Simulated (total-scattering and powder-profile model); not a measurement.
# How small crystallites broaden the lines of Eu₂BN₂Br

Eu₂BN₂Br (space group R3̄m, No. 166), a = 4.060 Å and c = 26.746 Å (computed by DFT). The lines were simulated for Cu Kα₁ and Kα₂ radiation with everything equal but the crystallites: large ones, ones of 12 nm and 8 nm, and ones with a microstrain of 0.2 %. The left panel shows the shape that the simulation gives one line, without its neighbours; the right one shows the widths of all lines. All widths are those of the Kα₁ line alone; the Kα₂ line beside it widens the peak that is measured.

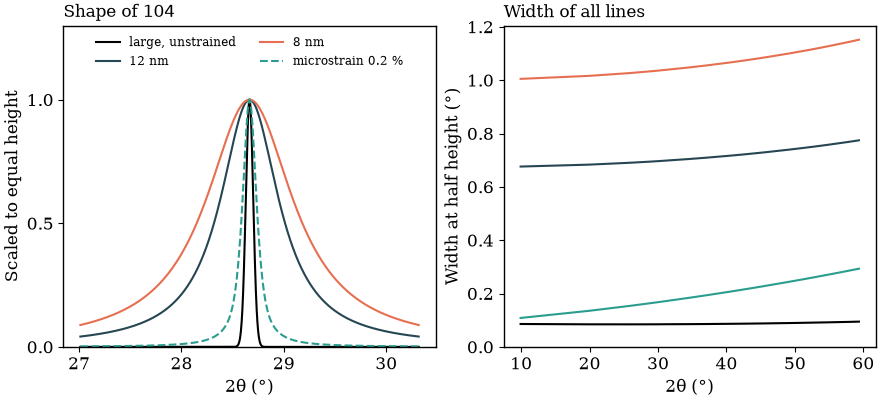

(104) at 28.7° is 0.085° wide for large, unstrained crystallites, which is the instrument's share, and 1.033° for crystallites of 8 nm. Scherrer's formula D = 0.9λ/(β cos θ), with the difference of 0.948° as β, gives 8.6 nm against the 8 nm put in; the two widths don't simply add, since the instrument's part is Gaussian and that of the size Lorentzian. Microstrain, a spread of the lattice constants, broadens lines by 4ε tan θ and so acts most at high angles (0.108° to 0.293° wide over this range at 0.2 %), while the size broadens them by 1/cos θ, nearly evenly at low angles. That difference tells the two apart. The structure is taken as given: this run doesn't tell whether it is the form that the compound takes at room conditions.
